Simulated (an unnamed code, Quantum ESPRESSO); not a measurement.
# ZrSeS (model structure) sheet: optical absorption, part 4 of 4

Aim: how much light one layer of ZrSeS (model structure) absorbs, and at which energies. The structure is a model built here, which may or may not match a known phase. The cell is first relaxed with the unnamed code.

Quantum ESPRESSO 7.5; DFT, PBE, plane waves with norm-conserving potentials (PseudoDojo), scalar-relativistic, independent-particle optical response without local fields and without the non-local commutator.

So far. Step 3 (Ground state): There is a gap, 0.77 eV on this mesh (points off the mesh can give less), so no carriers' term is needed.

**5. Bands on the whole mesh, 17×17×1**

The response needs many more empty bands than the density does.

This step: DFT, PBE, plane waves with norm-conserving potentials (PseudoDojo), scalar-relativistic, bands at fixed density (Quantum ESPRESSO 7.5).

The input, nscf.in:

```
&control
  calculation = 'nscf'
  prefix = 'x'
  outdir = './tmp'
  pseudo_dir = './'
/
&system
  ibrav = 0
  nat = 3
  ntyp = 3
  ecutwfc = 70
  occupations = 'fixed'
  nbnd = 50
  nosym = .true.
  noinv = .true.
/
&electrons
  conv_thr = 1e-09
  electron_maxstep = 100
  diago_full_acc = .true.
/
ATOMIC_SPECIES
  Zr 1.0 Zr.upf
  Se 1.0 Se.upf
  S 1.0 S.upf
CELL_PARAMETERS angstrom
  3.743865944500 0.000000003030 0.000000000000
  -1.871932974874 3.242283014785 0.000000000000
  0.000000000000 0.000000000000 18.920309110000
ATOMIC_POSITIONS crystal
  Zr 0.000000000000 0.000000000000 0.493372684100
  Se 0.666666666667 0.333333333333 0.579887842900
  S 0.333333333333 0.666666666667 0.420112157100
K_POINTS automatic
  17 17 1 0 0 0
```

On the command line:

```sh
> mpirun -n 4 pw.x -nk 4 -in nscf.in
```

The log of the run:

```text
[banner, memory and clock lines left out]

     Atomic positions and unit cell read from directory:

     G-vector sticks info

     bravais-lattice index     =            0
     lattice parameter (alat)  =       7.0749  a.u.
     unit-cell volume          =    1549.8727 (a.u.)^3
     number of atoms/cell      =            3
     number of atomic types    =            3
     number of electrons       =        34.00
     number of Kohn-Sham states=           50
     kinetic-energy cutoff     =      70.0000  Ry
     charge density cutoff     =     280.0000  Ry
     Exchange-correlation= PBE
                           (   1   4   3   4   0   0   0)

     celldm(1)=   7.074881  celldm(2)=   0.000000  celldm(3)=   0.000000
     celldm(4)=   0.000000  celldm(5)=   0.000000  celldm(6)=   0.000000

     crystal axes: (cart. coord. in units of alat)
               a(1) = (   1.000000   0.000000   0.000000 )
               a(2) = (  -0.500000   0.866025   0.000000 )
               a(3) = (   0.000000   0.000000   5.053682 )

     reciprocal axes: (cart. coord. in units 2 pi/alat)
               b(1) = (  1.000000  0.577350 -0.000000 )
               b(2) = ( -0.000000  1.154701  0.000000 )
               b(3) = (  0.000000 -0.000000  0.197876 )

     ./Zr.upf
     Pseudo is Norm-conserving + core correction, Zval = 12.0
     Generated using ONCVPSP code by D. R. Hamann
     Using radial grid of 1622 points,  6 beta functions with:
                l(1) =   0
                l(2) =   0
                l(3) =   1
                l(4) =   1
                l(5) =   2
                l(6) =   2

     ./Se.upf
     Pseudo is Norm-conserving + core correction, Zval = 16.0
     Generated using ONCVPSP code by D. R. Hamann
     Using radial grid of 1214 points,  6 beta functions with:
                l(1) =   0
                l(2) =   0
                l(3) =   1
                l(4) =   1
                l(5) =   2
                l(6) =   2

     ./S.upf
     Pseudo is Norm-conserving + core correction, Zval =  6.0
     Generated using ONCVPSP code by D. R. Hamann
     Using radial grid of 1146 points,  6 beta functions with:
                l(1) =   0
                l(2) =   0
                l(3) =   1
                l(4) =   1
                l(5) =   2
                l(6) =   2

     atomic species   valence    mass     pseudopotential
     Zr               12.00     1.00000     Zr( 1.00)
     Se               16.00     1.00000     Se( 1.00)
     S                 6.00     1.00000     S ( 1.00)

     No symmetry found

   Cartesian axes

     site n.     atom                  positions (alat units)
         1        Zr     tau(   1) = (   0.0000000   0.0000000   2.4933488  )
         2        Se     tau(   2) = (   0.5000000   0.2886751   2.9305689  )
         3        S      tau(   3) = (  -0.0000000   0.5773503   2.1231134  )

     number of k points=   289

     Number of k-points >= 100: set verbosity='high' to print them.

     Dense  grid:   122525 G-vectors     FFT dimensions: (  40,  40, 192)

     The potential is recalculated from file :

     Starting wfcs are   23 randomized atomic wfcs +   27 random wfcs

     Band Structure Calculation
     Davidson diagonalization with overlap
     c_bands:  1 eigenvalues not converged
     c_bands:  1 eigenvalues not converged

     ethr =  2.94E-12,  avg # of iterations = 62.3

     End of band structure calculation

     Number of k-points >= 100: set verbosity='high' to print the bands.

     highest occupied, lowest unoccupied level (ev):    -1.4182   -0.6745

     XML data file, pseudopotentials, collected wavefunctions

[... left out ...]
nverged
     c_bands:  1 eigenvalues not converged

     ethr =  2.94E-12,  avg # of iterations = 62.3

     End of band structure calculation

     Number of k-points >= 100: set verbosity='high' to print the bands.

     highest occupied, lowest unoccupied level (ev):    -1.4182   -0.6745

     XML data file, pseudopotentials, collected wavefunctions

```

Hardware: 4 MPI ranks of Arm Neoverse V2, shared host.

**6. Dielectric function**

The spectrum is a sum over vertical transitions between filled and empty bands at the fixed density, so many empty bands are needed.

This step: DFT, PBE, plane waves with norm-conserving potentials (PseudoDojo), scalar-relativistic, independent-particle optical response without local fields and without the non-local commutator (Quantum ESPRESSO 7.5).

The input, epsilon.in:

```
&inputpp
  prefix = 'x'
  outdir = './tmp'
  calculation = 'eps'
/
&energy_grid
  smeartype = 'gauss'
  intersmear = 0.2
  wmin = 0.0
  wmax = 15
  nw = 500
/
```

On the command line:

```sh
> mpirun -n 4 epsilon.x -nk 4 -in epsilon.in
```

The log of the run:

```text
[banner, memory and clock lines left out]

     Broadcasting variables...

     IMPORTANT: XC functional enforced from input :
     Exchange-correlation= PBE
                           (   1   4   3   4   0   0   0)
     Any further DFT definition will be discarded

     G-vector sticks info

     Fermi energy [eV] is: -1.41820
     The system is a dielectric...
     metallic system: redefining wmin =     0.000000

     Performing eps calculation...

     xx,yy,zz plasmon frequences [eV] are:     9.386125762    9.386125762    9.342952032
```

Hardware: 4 MPI ranks.

Numbers from this step:

| Item | Value |
| --- | --- |
| static polarisability along x | 6.636 Å |

Some rows of epsi_x.dat:

```text
# energy grid [eV]     epsi_x  epsi_y  epsi_z
#
    0.120240481    0.020566198    0.020566198    0.003179131
    0.841683367    0.255974637    0.255974637    0.028113027
    1.563126253    3.327475831    3.327475832    0.170091504
    2.284569138    4.579038312    4.579038312    1.492766471
    3.006012024    1.091995536    1.091995536    0.909985495
    3.727454910    1.920884673    1.920884673    1.027366564
    4.448897796    2.381077867    2.381077867    1.450278648
    5.170340681    3.725700176    3.725700176    2.889786359
    5.891783567    3.156751137    3.156751137    3.396920485
    6.613226453    1.302662228    1.302662228    1.365134457
    7.334669339    1.429402712    1.429402712    2.251915326
    8.056112224    1.082266204    1.082266205    1.671430849
    8.777555110    1.445395236    1.445395236    2.212727725
    9.498997996    1.062773823    1.062773823    1.304959947
   10.220440882    1.141487559    1.141487559    0.896012126
   10.941883768    0.785288278    0.785288278    0.770088168
   11.663326653    0.893152248    0.893152248    1.023849396
   12.384769539    0.933093760    0.933093760    1.292732401
   13.106212425    0.774657823    0.774657823    0.862956848
   13.827655311    0.453602912    0.453602912    0.545192561
   14.549098196    0.473631059    0.473631059    0.374259118
```

The absorbance of the free sheet, E ∥ x or y has structure finer than the step of the table below, so its rows give means over 1 eV, whole bins alone (the curve runs from 0 to 15 eV). Peaks (eV: height): 2.1: 13.1, 5.4: 17.7, 8.8: 10.9, 12.2: 10.5.

Sum at mesh points, not converged in k; values under the direct gap are tails of Lorentzian lines. Absorbance of the free sheet, E ∥ x or y against photon energy; means over each step:

```csv
photon energy (eV),"absorbance of the free sheet, E ∥ x or y (%)"
1,1.15
2,9.40
3,4.09
4,7.79
5,14.9
6,13.0
7,7.95
8,7.87
9,9.50
10,9.10
11,8.05
12,9.26
13,8.28
14,5.94
```

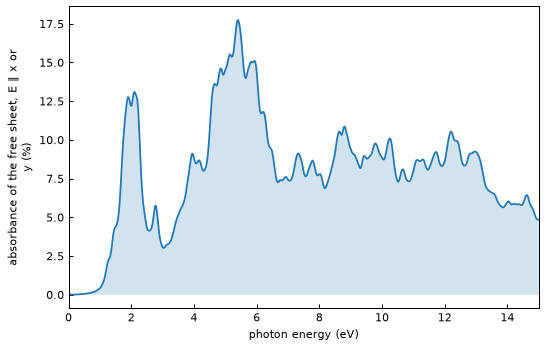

Absorbance of the free sheet, E ∥ x or y, plotted against photon energy.

The Im polarisability per area, E ∥ x or y has structure finer than the step of the table below, so its rows give means over 1 eV, whole bins alone (the curve runs from 0 to 15 eV). Peaks (eV: height): 1.9: 12.2, 5.4: 6.35.

Sum at mesh points, not converged in k; values under the direct gap are tails of Lorentzian lines. Table of Im polarisability per area, E ∥ x or y by photon energy; means over each step:

```csv
photon energy (eV),"Im polarisability per area, E ∥ x or y (Å)"
1,1.47
2,8.40
3,2.27
4,3.32
5,5.52
6,4.00
7,1.94
8,1.68
9,1.85
10,1.58
11,1.25
12,1.34
13,1.10
14,0.711
```

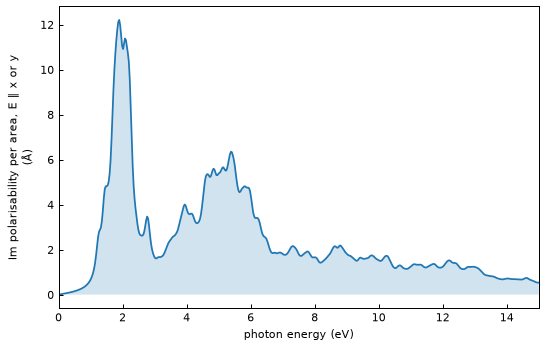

Im polarisability per area, E ∥ x or y, plotted against photon energy.

**7. What came out**

* static polarisability along x: 6.64 Å

In words: At this level (PBE, independent particles) the ZrSeS sheet has a static in-plane polarisability of 6.64 Å and absorbs 10.8 % of green light at normal incidence. Excitons and phonon-assisted transitions are missing, and so are local fields; PBE gaps are as a rule too small, which pulls the onset down and the polarisability up. epsilon.x leaves out the commutator of the non-local potential, so its intensities are off, as a rule too high. In the base run the cell is 18.9 Å high, and the in-plane polarisability is (ε − 1) times that height over 4π; a run in another cell uses its own height. The mesh misses the corner K of the hexagonal zone, so gaps read from it can be too wide where band edges lie there. The sum runs over mesh points 0.11 Å⁻¹ apart with no interpolation, so peaks are partly noise of the mesh; over so small a direct gap single mesh points weigh heavily, so ε∞, n and their changes from run to run can be far off.

[Machine, clock, banner and «Message from routine» lines are left out of the logs.]

[Logs are printed without paths, hosts, clocks, repeated set-up lines and the standing remarks that a program may print on its own settings, such as how far it seeks lower states.]

[Hosts, paths, dates, database ids (printed as entryN), source tags and the programs' standing remarks are cut or masked in the printed files.]
